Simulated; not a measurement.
# Which transitions make the dielectric constant of SnS?

SnS in the orthorhombic space group Pnma, with a = 11.200 Å, b = 3.987 Å and c = 4.334 Å. The run used r²SCAN, for independent particles, on a mesh of 2 × 6 × 6 k-points, with Gaussian lines of 0.25 eV full width. The field points along the crystal's 3.99 Å period.

By the Kramers–Kronig relation, ε₂ at all energies fixes ε₁ at zero, which with the ions held still is ε∞.

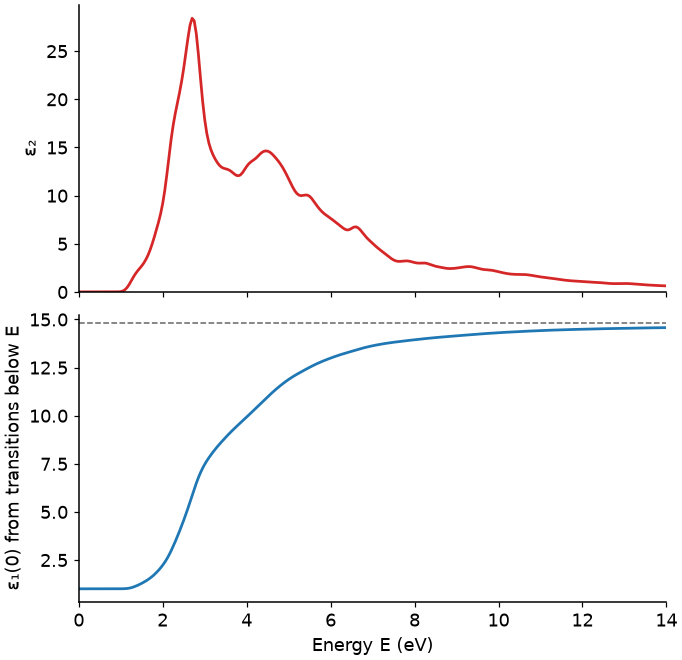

The lower curve adds up the transitions by ε₁(0) = 1 + (2/π) ∫ ε₂(E)/E dE, from zero to the energy on the axis. The dashed line marks where the run's own curve of ε₁ starts, 14.82. Half of what exceeds 1 is reached at 3.1 eV; transitions above 8 eV add 0.88. The integral ends at 14.57, so a small part comes from transitions beyond the plot. Weighted with E instead of 1/E, the same integral counts electrons: up to 14 eV it comes to 8.7 electrons for each SnS.

Without local fields ε∞ as a rule comes out larger than with them. Since r²SCAN tends to underestimate gaps, a measured ε∞ is probably lower. Spin–orbit coupling, sizeable for Sn, isn't included.

Values given without a source come from calculations.

Measured cost: 2.5 min on 4 threads of Arm Neoverse V2, shared host (SCF and optical response, r2SCAN, SnS, 8 atoms, k-mesh 2×6×5, cutoff 500 eV, dense mesh 2×6×6).
